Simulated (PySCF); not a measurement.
Single-point calculation of SnH

SnH, multiplicity 2, computed with UKS-b3lyp5/x2c-svpall, stability (PySCF 2.14.0).

Some settings of this run were made unusual or wrong on purpose.

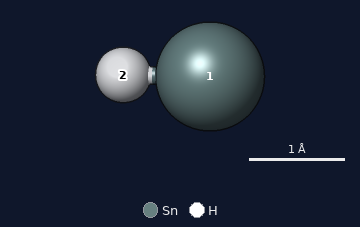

*The input geometry (ball-and-stick view, seen at a tilt; atoms are numbered from 1 in the order of the input). Sticks mark near contacts.*

Bond lengths as drawn: H–Sn 0.93 Å.

## Input file
```python
from pyscf import gto, dft

mol = gto.M(
    atom='Sn 0 0 0; H 0 0 1.754',
    basis='x2c-svpall',
    charge=0,
    spin=1,
    unit='bohr',
    verbose=4,
)
mf = dft.UKS(mol, xc='b3lyp5')
mf = mf.sfx2c1e()
mf.kernel()
mf.stability(internal=True, external=True)
mf.dip_moment()
print('orbital energies (hartree):', [e[max(0, n-3):n+3].round(4) for e, n in zip(mf.mo_energy, mol.nelec)])
```

Machine: 1 CPU thread, shared host.

Launched with:
```bash
python input.py
```

## What the program printed
```
PySCF version 2.14.0

[INPUT] verbose = 4
[INPUT] num. atoms = 2
[INPUT] num. electrons = 51
[INPUT] charge = 0
[INPUT] spin (= nelec alpha-beta = 2S) = 1
[INPUT] symmetry False subgroup None
[INPUT] Mole.unit = bohr
[INPUT] Symbol           X                Y                Z      unit          X                Y                Z       unit  Magmom
[INPUT]  1 Sn     0.000000000000   0.000000000000   0.000000000000 AA    0.000000000000   0.000000000000   0.000000000000 Bohr   0.0
[INPUT]  2 H      0.000000000000   0.000000000000   0.928176827954 AA    0.000000000000   0.000000000000   1.754000000000 Bohr   0.0

nuclear repulsion = 28.5062713797035
number of shells = 5
number of NR pGTOs = 112
number of NR cGTOs = 41
basis = x2c-svpall
ecp = {}

******** <class 'pyscf.x2c.sfx2c1e.sfX2C1eUKS'> ********
method = sfX2C1eUKS
initial guess = minao
damping factor = 0
level_shift factor = 0
DIIS = <class 'pyscf.scf.diis.CDIIS'>
diis_start_cycle = 1
diis_space = 8
diis_damp = 0
SCF conv_tol = 1e-09
SCF conv_tol_grad = None
SCF max_cycles = 50
direct_scf = True
direct_scf_tol = 1e-13
number electrons alpha = 26  beta = 25
XC library pyscf.dft.libxc version 7.0.0
    S. Lehtola, C. Steigemann, M. J.T. Oliveira, and M. A.L. Marques.,  SoftwareX 7, 1–5 (2018)
XC functionals = b3lyp5
    P. A. M. Dirac.,  Math. Proc. Cambridge Philos. Soc. 26, 376 (1930)
    F. Bloch.,  Z. Phys. 57, 545 (1929)
    A. D. Becke.,  Phys. Rev. A 38, 3098 (1988)
    C. Lee, W. Yang, and R. G. Parr.,  Phys. Rev. B 37, 785 (1988)
    B. Miehlich, A. Savin, H. Stoll, and H. Preuss.,  Chem. Phys. Lett. 157, 200 (1989)
    S. H. Vosko, L. Wilk, and M. Nusair.,  Can. J. Phys. 58, 1200 (1980)
radial grids:
    Treutler-Ahlrichs [JCP 102, 346 (1995); DOI:10.1063/1.469408] (M4) radial grids

becke partition: Becke, JCP 88, 2547 (1988); DOI:10.1063/1.454033
pruning grids: <function nwchem_prune>
grids dens level: 3
symmetrized grids: False
atomic radii adjust function: <function treutler_atomic_radii_adjust>
small_rho_cutoff = 0

******** <class 'pyscf.x2c.sfx2c1e.SpinFreeX2CHelper'> ********
approx = 1e
xuncontract = 1
Set gradient conv threshold to 3.16228e-05
tot grids = 31768
init E= -6176.77539056252

WARN: alpha nocc = 26  HOMO -0.148972624466299 >= LUMO -0.148972624456792

  beta  nocc = 25  HOMO = -0.238151878355293  LUMO = -0.148972624466283

WARN: HOMO -0.148972624466299 >= LUMO -0.148972624466283

cycle= 1 E= -6175.7659360205  delta_E= 1.01  |g|= 0.0926  |ddm|= 1.75
  alpha nocc = 26  HOMO = -0.177046893978563  LUMO = -0.0912739703927405
  beta  nocc = 25  HOMO = -0.209965764569505  LUMO = -0.118824251925941
  HOMO = -0.177046893979  LUMO = -0.118824251926  gap/eV = 1.58432
cycle= 2 E= -6175.77048143908  delta_E= -0.00455  |g|= 0.0278  |ddm|= 0.231
  alpha nocc = 26  HOMO = -0.175590749498184  LUMO = -0.0880719957850231
  beta  nocc = 25  HOMO = -0.212540956635591  LUMO = -0.11646027380311
  HOMO = -0.175590749498  LUMO = -0.116460273803  gap/eV = 1.60902
cycle= 3 E= -6175.77074965862  delta_E= -0.000268  |g|= 0.00572  |ddm|= 0.056
  alpha nocc = 26  HOMO = -0.176965035733192  LUMO = -0.0888346161766109
  beta  nocc = 25  HOMO = -0.214830253797523  LUMO = -0.117538008876333
  HOMO = -0.176965035733  LUMO = -0.117538008876  gap/eV = 1.61709
cycle= 4 E= -6175.77076570454  delta_E= -1.6e-05  |g|= 0.000976  |ddm|= 0.0133
  alpha nocc = 26  HOMO = -0.176783149056637  LUMO = -0.0884117593627685
  beta  nocc = 25  HOMO = -0.214387038212653  LUMO = -0.117227066710651
  HOMO = -0.176783149057  LUMO = -0.117227066711  gap/eV = 1.62060
cycle= 5 E= -6175.77076640494  delta_E= -7e-07  |g|= 8.46e-05  |ddm|= 0.00303
  alpha nocc = 26  HOMO = -0.176817176722919  LUMO = -0.088424453822237
  beta  nocc = 25  HOMO = -0.21442774566613  LUMO = -0.117254265014441
  HOMO = -0.176817176723  LUMO = -0.117254265014  gap/eV = 1.62079
cycle= 6 E= -6175.77076641219  delta_E= -7.25e-09  |g|= 9.9e-06  |ddm|= 0.000314
  alpha nocc = 26  HOMO = -0.176814536489801  LUMO = -0.0884216032858998
  beta  nocc = 25  HOMO = -0.214426197272438  LUMO = -0.117251217205264
  HOMO = -0.17681453649  LUMO = -0.117251217205  gap/eV = 1.62080
cycle= 7 E= -6175.77076641232  delta_E= -1.26e-10  |g|= 1.04e-06  |ddm|= 4.68e-05
  alpha nocc = 26  HOMO = -0.176814720863922  LUMO = -0.0884219728337245
  beta  nocc = 25  HOMO = -0.214426616431707  LUMO = -0.117251336657346
  HOMO = -0.176814720864  LUMO = -0.117251336657  gap/eV = 1.62080
```

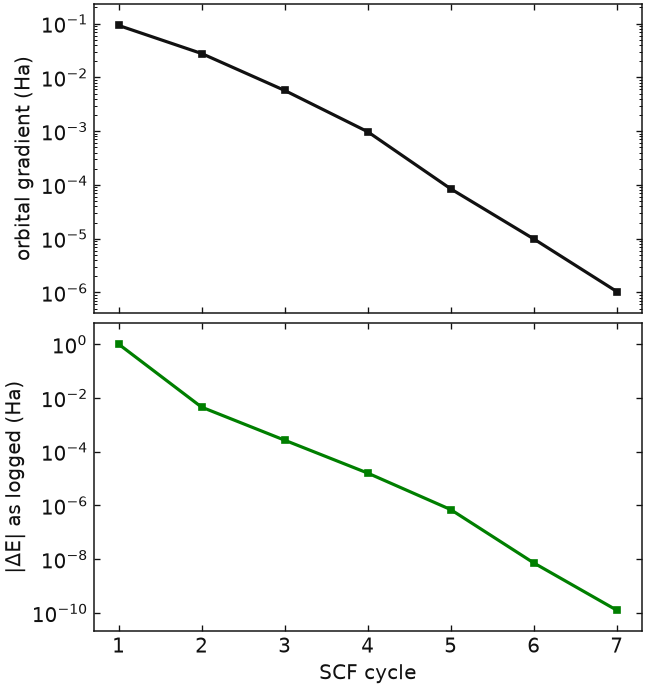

*Convergence of the self-consistent field: orbital gradient and size of the energy change against the SCF cycle.*

The residual falls at every step.

```
Extra cycle  E= -6175.77076641232  delta_E=    0  |g|= 4.98e-07  |ddm|= 5.94e-06
converged SCF energy = -6175.77076641232  <S^2> = 0.75176314  2S+1 = 2.0017624
uhf_internal: lowest eigs of H = [-9.22061500e-06  2.05231938e-02  1.54830585e-01]
<class 'pyscf.x2c.sfx2c1e.sfX2C1eUKS'> wavefunction is stable in the internal stability analysis
uhf_real2complex: lowest eigs of H = [-0.00161062  0.04365177  0.04453054]
<class 'pyscf.x2c.sfx2c1e.sfX2C1eUKS'> wavefunction has an real -> complex instability
uhf_external: lowest eigs of H = [-0.03154958 -0.01958005 -0.01019992]
<class 'pyscf.x2c.sfx2c1e.sfX2C1eUKS'> wavefunction has an UHF/UKS -> GHF/GKS instability
Dipole moment(X, Y, Z, Debye):  0.00000, -0.00000,  1.78033
orbital energies (hartree): [array([-0.5344, -0.2243, -0.1768, -0.1258,  0.0579,  0.1812]), array([-1.0684, -0.5135, -0.2144, -0.1173, -0.0884,  0.0667])]
```

## What the run reported

| quantity | value |
| --- | --- |
| outcome | converged |
| SCF energy | −6175.770766 hartree |
| ⟨S²⟩ | 0.752 |
| stability analysis | internal: stable; real -> complex: unstable; UHF/UKS -> GHF/GKS: unstable |
| dipole moment | 1.78 D |
| wall time | 7.8 s |

Some settings of this run were drawn to be unusual or wrong. It converged; results that depend on the unusual settings are not reference values.
